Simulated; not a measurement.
**How RbCl absorbs and reflects light**

Aim: the dielectric function of RbCl, and the optical constants that follow from it. The cell comes from an older database entry, whose edges can differ from later determinations, mostly by under a per cent.

Calculated with an electronic-structure code; DFT, PBE, plane-wave PAW, default files, scalar-relativistic, independent-particle optical response without local fields.

The database entry behind the starting cell differs from later determinations by our own check (about 0.5 % short), so it need not match the best structure at ambient conditions.

### 1. Starting point

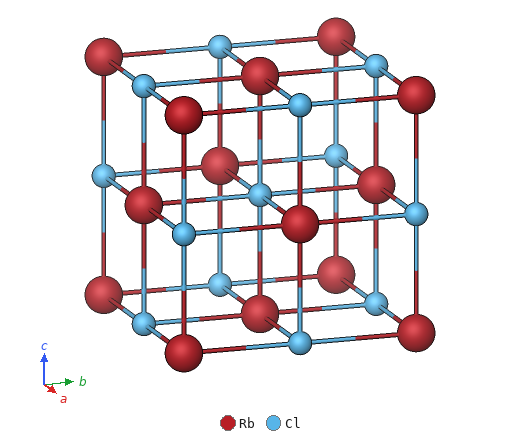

Start, viewed slightly off an axis; rubidium red, chlorine blue. This picture shows the conventional cell, with its axes. Some periodic images of atoms are drawn too.

### 2. Ground state and bands

The self-consistent density comes first; it also tells whether there is a gap, which decides the occupations and the need for a Drude term.

This step: DFT, PBE, plane-wave PAW, default files, scalar-relativistic, ground state.

input.yaml

```yaml
crystal:
  lattice:
    - [0.0, 3.274, 3.274]
    - [3.274, 0.0, 3.274]
    - [3.274, 3.274, 0.0]
  atoms:
    - { symbol: Rb, position: [0.0, 0.0, 0.0] }
    - { symbol: Cl, position: [0.5, 0.5, 0.5] }
kpoints:
  mp_grid: { grid: [6, 6, 6] }
  band_path:
    path:
      - [[0.0, 0.0, 0.0], [0.5, 0.0, 0.5], [0.5, 0.25, 0.75], [0.375, 0.375, 0.75], [0.0, 0.0, 0.0], [0.5, 0.5, 0.5], [0.625, 0.25, 0.625], [0.5, 0.25, 0.75], [0.5, 0.5, 0.5], [0.375, 0.375, 0.75]]
      - [[0.625, 0.25, 0.625], [0.5, 0.0, 0.5]]
    npoints: 6
scf:
  occupations: { method: fermi_dirac, width: 0.05 }
  n_extra_bands: 6
hamiltonian:
  xc: pbe
  pseudopotentials: { kind: paw }
output:
  forces: true
  stress: true
  populations: true
  write_bands: true
  write_density: true
  write_potential: true
  elf: true
  volumetric_format: npy
```

On the command line:

```sh
dft run input.yaml --threads 4 --pin off --max-ram 8192MiB --backend cpu --events-out ev --progress --plain --runs-dir out
```

Numbers of over 12 decimals in the logs are rounded to 6 here.

Log:

```text
scf.n_extra_bands = 6 over 8 filled bands (N_el = 16.0): the run solves 14 bands
Engine: dft, x86_64-unknown-linux-gnu
Pseudopotentials: kind: paw
Pseudopotential: Rb, paw, valence charge 9, recommended cutoff 420 eV (normal), Rb.paw
Pseudopotential: Cl, paw, valence charge 7, recommended cutoff 420 eV (normal), Cl.paw
Functional definition: PBE
  parameter kappa = 0.804
  parameter beta = 0.066725
  exchange = pbe_x(kappa = kappa, mu = beta*pi^2/3)
  correlation = pbe_c(beta = beta)
Crystal: 2 atoms, lattice volume = 70.189 Å³
Basis set: ecut = 420 eV, 1363 PW (Γ), exchange–correlation on 64×64×64 points (8 copies of the dense FFT grid, shifted against one another)
Bands: 14, of which v1, the nominal top of the filled ones, is band 8 counted from 1 (7 counted from 0)
Symmetry: 48 space group operations
Space group: Fm-3m (ITA 225), of the structure as read, at distance tolerance 4.1e-5 Å
k-points: 16 of 216
Non-local potential: Rb, projectors of the file, l = 0: 3, l = 1: 2, l = 2: 2
Non-local potential: Cl, projectors of the file, l = 0: 2, l = 1: 2, l = 2: 2
PAW form: soft (Blöchl's): semilocal exchange-correlation on the pseudo side does not see the compensation charge
PAW one-centre angular grid: Rb, 110 points (default); XC on 64 Gauss nodes
PAW one-centre angular grid: Cl, 110 points (default); XC on 64 Gauss nodes
Initial density: superposition of atomic densities (neutral atoms: chi_scale 0, normalization atom), corrected by the library's trained network
Initial wavefunctions: pseudopotential atomic-orbital guess
Functional: x = pbe(κ = 0.804, μ = 0.219515), c = pbe(β = 0.066725)
SCF iter   1: F=—  HF=-4350.748113 eV  |F-HF|=—  |Δ(HF+E_count)|=         —  Δρ=2.91e-4  dr2=9.45e-5  ethr=1.77e-3  ⟨swp⟩=8.9  Hψ=1574  notcnv=0
preconditioner: auto → none  [insulator: Δε(μ)=5.044 eV  Ē_g=14.546 eV  σ=0.050 eV  W_gap=1.00  n_scr=14 (ndim 8)  ℏωp=16.6 eV  f_vac=0.096  D(μ)=0.00/eV (n_scr^D=0)  ε∞_Penn≈2.3]
SCF iter   2: F=—  HF=-4350.748417 eV  |F-HF|=—  |Δ(HF+E_count)|=   3.04e-4  Δρ=1.27e-4  dr2=8.34e-6  ethr=5.91e-7  ⟨swp⟩=3.7  Hψ=612  notcnv=0
SCF iter   3: F=—  HF=-4350.748422 eV  |F-HF|=—  |Δ(HF+E_count)|=   5.45e-6  Δρ=5.30e-5  dr2=1.09e-6  ethr=5.21e-8  ⟨swp⟩=2.1  Hψ=257  notcnv=0
iter 4 did not close the SCF: its close was put off for the readings that it lacked (scf_convergence_deferred on its scf_iter line)
SCF iter   4: F=-4350.748427 eV  HF=-4350.748427 eV  |F-HF|=2.19e-7  |Δ(HF+E_count)|=   4.90e-6  Δρ=1.04e-5  dr2=7.17e-8  ethr=6.79e-9  ⟨swp⟩=2.1  Hψ=306  notcnv=0
iter 5 did not close the SCF: its close was put off for the readings that it lacked (scf_convergence_deferred on its scf_iter line)
SCF iter   5: F=-4350.748427 eV  HF=-4350.748427 eV  |F-HF|=2.73e-9  |Δ(HF+E_count)|=   2.45e-7  Δρ=1.61e-6  dr2=1.87e-9  ethr=4.48e-10  ⟨swp⟩=2.0  Hψ=313  notcnv=0
SCF iter   6: F=-4350.748427 eV  HF=-4350.748427 eV  |F-HF|=8.37e-11  |Δ(HF+E_count)|=   3.69e-9  Δρ=4.00e-7  dr2=1.20e-10  ethr=1.17e-11  ⟨swp⟩=9.8  Hψ=1500  notcnv=0
SCF 1 converged in 6 iterations: F = -4350.748427 eV  dr2 = 1.20e-10
  greatest PAW one-centre occupation: 0.973 electrons in one spin orbital (limit 2), on the Rb atom at site 0 (counted from 0), in its partial waves of l = 0
NSCF: frozen V_eff on 62 k-points
SCF converged after 6 iterations
Free energy (F): -4350.748427 eV
Harris-Foulkes:  -4350.748427 eV  (|F-HF|=8.37e-11)
Internal energy: -4350.748427 eV  (E = F + TS)
E sigma→0 (E₀):  -4350.748427 eV
Fermi energy:    3.704922 eV
--- Per-component energies (eV) ---
  E_band       = -104.104550
  E_kinetic    = 355.262116
  E_local      = -803.388714  (includes V_loc(G=0)·N_el)
  E_nonlocal   = 201.649831
  E_hartree    = 218.439120
  E_xc         = -239.022293
  E_vxc        = -260.610772  (∫ρ·V_xc dr)
  E_paw        = -3277.349760  (= ΣΔE_a)
  E_vpaw       = -33.895249  (= ΣTr[D̂ρ^β])
  E_aug_tail   = 0.000089  (compensation charges beyond the density's cutoff)
  E_ewald      = -806.338818
  E_smearing   = -0.000000  (= −TS)
  E_closure    = -0.000000  (closes the sum)
  Σ components = -4350.748427   (vs F -4350.748427, Δ=0.00e0)
--- Forces (eV/Å), atoms counted from 1 ---
  atom   1  Rb    -0.00000000     0.00000000     0.00000000
  atom   2  Cl     0.00000000    -0.00000000     0.00000000
  max |Σ_I F_I| component: 1.58e-29 eV/Å
--- Stress (GPa, compression-positive) ---
        1.150438       0.000000      -0.000000
       -0.000000       1.150438       0.000000
       -0.000000      -0.000000       1.150438
  P = ⅓ Tr σ = 1.1504 GPa (11.504 kbar)
--- Band table (eV; the first three rows and the last of 16) ---
  k-point 0: bands = [... 4 lower, -6.8293, 1.1031, 1.1031, 1.1031, 6.1533, 9.0976, 9.0976, 9.0976, ... 2 higher]
  k-point 1: bands = [... 4 lower, -6.8216, 0.8411, 1.0106, 1.0106, 6.7832, 8.9295, 9.4459, 9.4459, ... 2 higher]
  k-point 2: bands = [... 4 lower, -6.8065, 0.4082, 0.8360, 0.8360, 8.1305, 8.9403, 10.4114, 10.4114, ... 2 higher]
  k-point 15: bands = [... 4 lower, -6.8460, 0.7353, 0.8212, 0.9268, 8.0089, 9.7016, 9.9823, 11.0057, ... 2 higher]
--- Löwdin populations: 2 sites ---
  site symbol       q [e]
     0     Rb      8.2194
     1     Cl      7.7230
  spilling = 0.003601 (of n_electrons = 16.000000)
```

The job ended after 0.58 s (4 threads of Intel Xeon Platinum 8488C (Sapphire Rapids), shared host; peak memory 0.36 GiB; 1.8 s of CPU time).

The column dr2 measures how far the density is from self-consistency, as an energy; F and HF (Harris–Foulkes) agree once it is small.

Read-outs, printed or worked out from the files:

| Property | Result |
| --- | --- |
| free energy | -4350.7484 eV |
| Fermi energy | 3.705 eV |
| gap by band count | 5.050 eV |
| electrons | 16 |
| symmetry operations | 48 |
| pressure | 1.150 GPa |
| gap on the k-mesh | 5.050 eV |
| volume | 70.19 Å³ |
| gap on the path | 5.050 eV |
| least direct gap on the path | 5.050 eV |

There is a gap, 5.05 eV on the path, so no carriers' term is needed. The cell is left with a pressure of 1.2 GPa, as it stands unrelaxed at this level.

Electronic bands along the path, in eV, zero at the Fermi level; v1 is the highest filled band, c1 the lowest empty one:

```tsv
point	v4	v3	v2	v1	c1	c2	c3	c4
Γ	-10.53	-2.60	-2.60	-2.60	2.45	5.39	5.39	5.39
X	-10.64	-2.92	-2.70	-2.70	3.59	5.53	7.20	7.47
W	-10.52	-3.06	-2.84	-2.84	5.09	5.09	6.80	6.83
K	-10.59	-3.01	-2.88	-2.83	4.35	6.16	6.54	7.21
Γ	-10.53	-2.60	-2.60	-2.60	2.45	5.39	5.39	5.39
L	-10.50	-3.48	-2.95	-2.95	5.19	5.43	7.61	7.61
U	-10.59	-3.01	-2.88	-2.83	4.35	6.16	6.54	7.21
W	-10.52	-3.06	-2.84	-2.84	5.09	5.09	6.80	6.83
L	-10.50	-3.48	-2.95	-2.95	5.19	5.43	7.61	7.61
K	-10.59	-3.01	-2.88	-2.83	4.35	6.16	6.54	7.21
jump to U	-10.59	-3.01	-2.88	-2.83	4.35	6.16	6.54	7.21
X	-10.64	-2.92	-2.70	-2.70	3.59	5.53	7.20	7.47
```

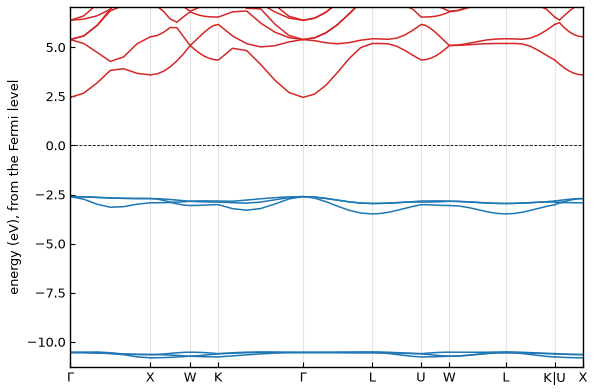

Electronic bands along the path; lines of filled and empty bands in two colours.

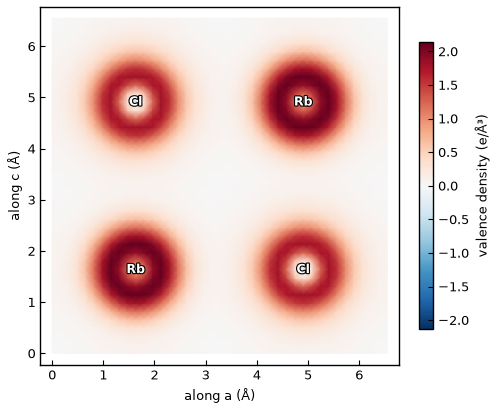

Valence density in the ac plane of the conventional cell at fractional y = 0.000, with atoms of Rb and Cl within 0.2 Å of it. It is the smooth field of the valence electrons, not physical close to the nuclei. The map starts off the cell's origin, so that atoms lie inside it.

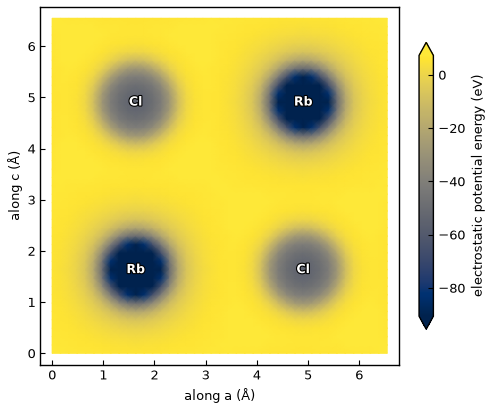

Electrostatic potential energy in the ac plane of the conventional cell at fractional y = 0.000, with atoms of Rb and Cl within 0.2 Å of it. With pseudopotentials it is smooth inside the atoms' cores, unlike the true potential. The map starts off the cell's origin, so that atoms lie inside it.

### 3. Spectrum

The spectrum is a sum over vertical transitions between filled and empty bands at the fixed density, so many empty bands are needed.

This step: DFT, PBE, plane-wave PAW, default files, scalar-relativistic, independent-particle optical response without local fields.

input.yaml, the sections that differ from step 2:

```yaml
kpoints:
  mp_grid: { grid: [6, 6, 6] }
scf:
  occupations: { method: fixed }
output:
  optics:
    e_range: [0, 20]
    de: 0.05
    sigma: 0.1
    nscf_kmesh: { grid: [8, 8, 8] }
    bands: { spectra_wanted_up_to: 20 }
# crystal, hamiltonian: as in step 2
```

Log:

```text
[...]
Crystal: 2 atoms, lattice volume = 70.189 Å³
Basis set: ecut = 420 eV, 1363 PW (Γ)
Bands: 12, of which v1, the nominal top of the filled ones, is band 8 counted from 1 (7 counted from 0)
Symmetry: 48 space group operations
[...]
k-points: 16 of 216
[...]
SCF iter   1: F=—  HF=-4350.748175 eV  |F-HF|=—  |Δ(HF+E_count)|=         —  Δρ=2.35e-4  dr2=5.39e-5  ethr=1.77e-3  ⟨swp⟩=6.2  Hψ=1098  notcnv=0  defer=30
[...]
SCF iter   7: F=-4350.748435 eV  HF=-4350.748435 eV  |F-HF|=2.73e-12  |Δ(HF+E_count)|=  3.27e-10  Δρ=3.71e-8  dr2=1.04e-12  ethr=1.00e-12  ⟨swp⟩=6.4  Hψ=887  notcnv=0
SCF 1 converged in 7 iterations: F = -4350.748435 eV  dr2 = 1.04e-12
[...]
NSCF: frozen V_eff on 29 k-points
output.optics: what the bands over the 36 summed would add to eps1, eps2 and the energy-loss function is held between a lower and an upper bound (4 Lanczos steps). eps1, eps2 and their loss function (loss_summed_bands) are given on every row as the summed bands alone make them. Along an axis, on a row where the two bounds hold the loss function to about 1 % of the greater of itself and 0.5 % of |1/eps|, its cell (loss_completed) is given, with the completed eps1 and eps2 that it is formed of (a cell that is left empty reads nan in the table and null in the record). The two bounds hold it so along every axis on all 401 rows up to 20.000 eV. [rest of the remark cut]
SCF converged after 7 iterations
Free energy (F): -4350.748435 eV
[...]
Internal energy: -4350.748435 eV  (E = F + TS)
E sigma→0 (E₀):  -4350.748435 eV
Fermi energy:    1.103110 eV
[...]
--- Band table (eV; the first three rows and the last of 16) ---
  k-point 0: bands = [... 4 lower, -6.8293, 1.1031, 1.1031, 1.1031, 6.1533, 9.0976, 9.0976, 9.0976]
  k-point 1: bands = [... 4 lower, -6.8216, 0.8411, 1.0106, 1.0106, 6.7832, 8.9295, 9.4459, 9.4459]
  k-point 2: bands = [... 4 lower, -6.8065, 0.4082, 0.8360, 0.8360, 8.1305, 8.9403, 10.4114, 10.4114]
  k-point 15: bands = [... 4 lower, -6.8460, 0.7353, 0.8212, 0.9268, 8.0089, 9.7015, 9.9822, 11.0057]
```

The job ended after 3.4 s (4 threads; peak memory 0.64 GiB; 12 s of CPU time).

Read-outs, printed or worked out from the files:

* electronic dielectric constant ε∞, mean over x, y and z (by symmetry where fewer were run): 2.604
* absorption onset, first axis (α over 10⁴ cm⁻¹, or the direct gap if that lies higher): 5.050 eV
* main peak of Im epsilon, first axis: 9.928 eV
* centre of weight of the strongest loss peak in the window: 11.58 eV
* least direct gap on the mesh: 5.050 eV
* bands summed: 36
* spectra valid up to: 28.21 eV
* program's estimate of the k-sum error in Im epsilon: 0.1 %
* electrons in the f-sum: 13.73

The Im ε, any direction has structure finer than the step of the table below, so its rows give means over 1 eV, whole bins alone (the curve runs from 0 to 20 eV). Peaks (eV: height): 8.0: 3.78, 9.9: 4.33, 15.3: 3.58, 17.8: 3.02, 19.9: 2.20.

Im ε, any direction against photon energy; means over each step:

```tsv
photon energy (eV)	Im ε, any direction
4	0
5	0.136
6	0.708
7	1.94
8	2.91
9	1.32
10	3.76
11	2.19
12	0.783
13	0.939
14	0.940
15	2.49
16	2.20
17	1.30
18	2.48
19	1.43
```

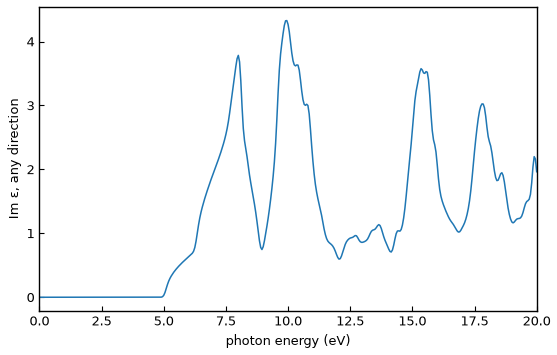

Im ε, any direction, plotted against photon energy.

Table of Re ε, any direction by photon energy:

```tsv
photon energy (eV)	Re ε, any direction
0	2.60
2	2.68
4	2.98
6	3.84
8	2.23
10	1.76
12	0.817
14	1.61
16	-0.278
18	-0.0438
20	-0.735
```

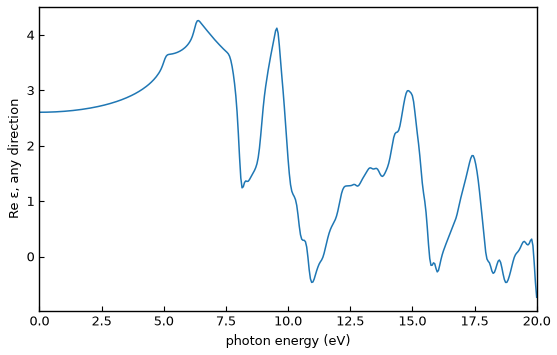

Re ε, any direction against photon energy.

The reflectivity at normal incidence, any direction has structure finer than the step of the table below, so its rows give means over 1 eV, whole bins alone (the curve runs from 0 to 20 eV). Peaks (eV: height): 8.1: 19.5, 10.9: 26.7, 15.7: 24.9, 18.2: 24.2, 18.8: 26.7.

The reflectivity at normal incidence, any direction by photon energy; means over each step:

```tsv
photon energy (eV)	reflectivity at normal incidence, any direction (%)
1	5.59
2	5.83
3	6.29
4	7.13
5	9.10
6	11.3
7	13.9
8	15.8
9	8.75
10	20.8
11	22.3
12	4.94
13	3.96
14	4.69
15	14.0
16	20.1
17	7.25
18	20.4
19	20.0
```

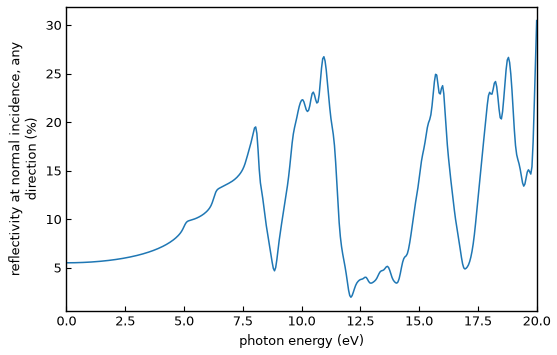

Reflectivity at normal incidence, any direction, plotted against photon energy.

Values under 1 per cm are given as 1. Absorption coefficient, any direction against photon energy:

```tsv
photon energy (eV)	absorption coefficient, any direction (1/cm)
0.00	1
2.00	1
4.00	1
6.00	97965
8.00	8.4e5
10.00	1.2e6
12.00	3.9e5
14.00	4.3e5
16.00	1.8e6
18.00	2.1e6
20.00	2.4e6
```

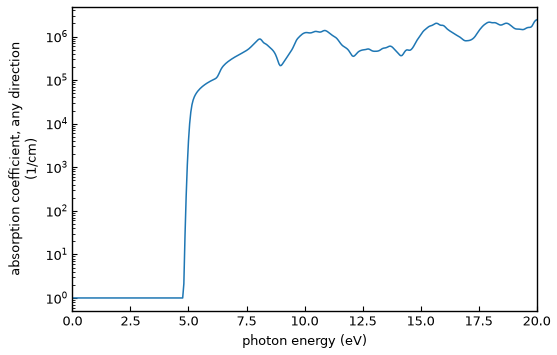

Absorption coefficient, any direction, plotted against photon energy.

The loss function −Im 1/ε at q → 0, any direction has structure finer than the step of the table below, so its rows give means over 1 eV, whole bins alone (the curve runs from 0 to 20 eV). Peaks (eV: height): 8.4: 0.342, 11.6: 1.02, 16.4: 0.740, 19.1: 0.854.

Table of loss function −Im 1/ε at q → 0, any direction by energy loss; means over each step:

```tsv
energy loss (eV)	loss function −Im 1/ε at q → 0, any direction
4	0
5	0.0101
6	0.0434
7	0.0996
8	0.224
9	0.174
10	0.199
11	0.521
12	0.624
13	0.325
14	0.239
15	0.183
16	0.506
17	0.476
18	0.389
19	0.703
```

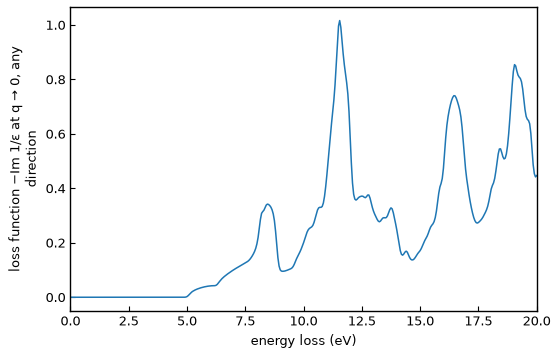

Loss function −Im 1/ε at q → 0, any direction against energy loss.

(Continued in part 2 of 2.)

[Logs are printed without paths, hosts, clocks, repeated set-up lines and the standing remarks that a program may print on its own settings, such as how far it seeks lower states.]

[Hosts, paths, dates, database ids (printed as entryN), source tags and the programs' standing remarks are cut or masked in the printed files.]
